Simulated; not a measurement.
# LiCl: the best doping with electrons

LiCl, cubic, space group Fm3̄m (No. 225); a = 5.130 Å, at 600 K. The bands were computed in Quantum ESPRESSO with PBEsol on 18 × 18 × 18 k-points. The curves assume rigid bands and one relaxation time τ for all carriers.

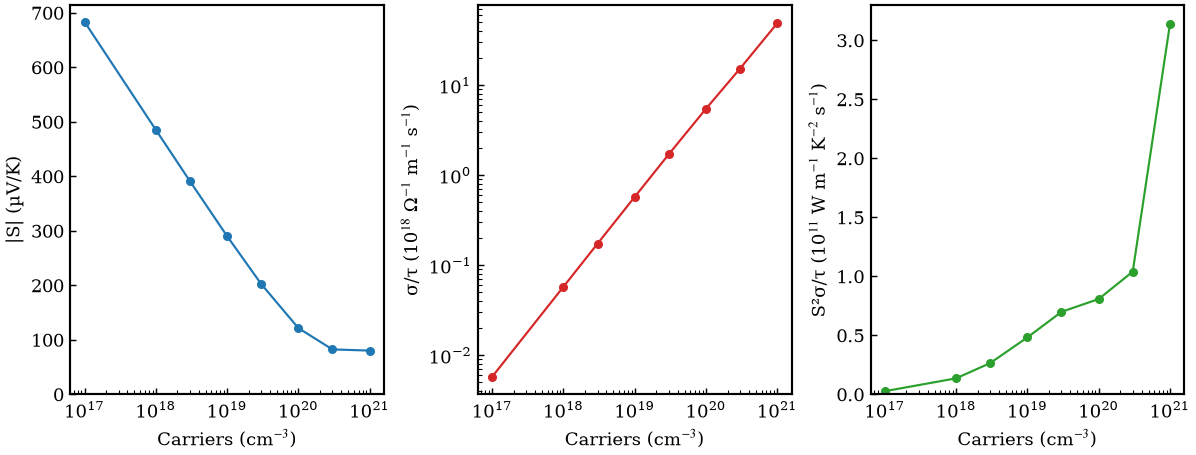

More electrons conduct better but lower |S|; S²σ weighs the two. Here S²σ/τ still rises at 10²¹ cm⁻³, the heaviest doping shown, where |S| is 80 µV/K. To turn this into a power factor one needs τ, which these bands don't give: with τ = 10 fs it would be 31 µW cm⁻¹ K⁻². A crystal with so wide a gap can hardly be doped like this; the curves show what its bands alone would give.

Wall times in the study that this comes from, which may hold more runs than are used here (Quantum ESPRESSO's pw.x, PBEsol, LiCl, 2 atoms, cutoff 74 Ry), all on 4 MPI ranks of Intel Xeon Platinum 8259CL at 2.50GHz (Skylake/Cascade Lake), shared host:

| run | k-mesh | dense mesh | runs | wall time |
| --- | --- | --- | --- | --- |
| SCF | 8×8×8 | – | 1 | 4.4 s |
| states at fixed density | 18×18×18 | 18×18×18 | 1 | 21 s |
| bands at fixed density | – | – | 3 | 3.4 to 24 s each |

Each time is that of one step. Some steps read the files of earlier runs, which need not all be listed here.

[This study's Quantum ESPRESSO runs used version 7.5.]
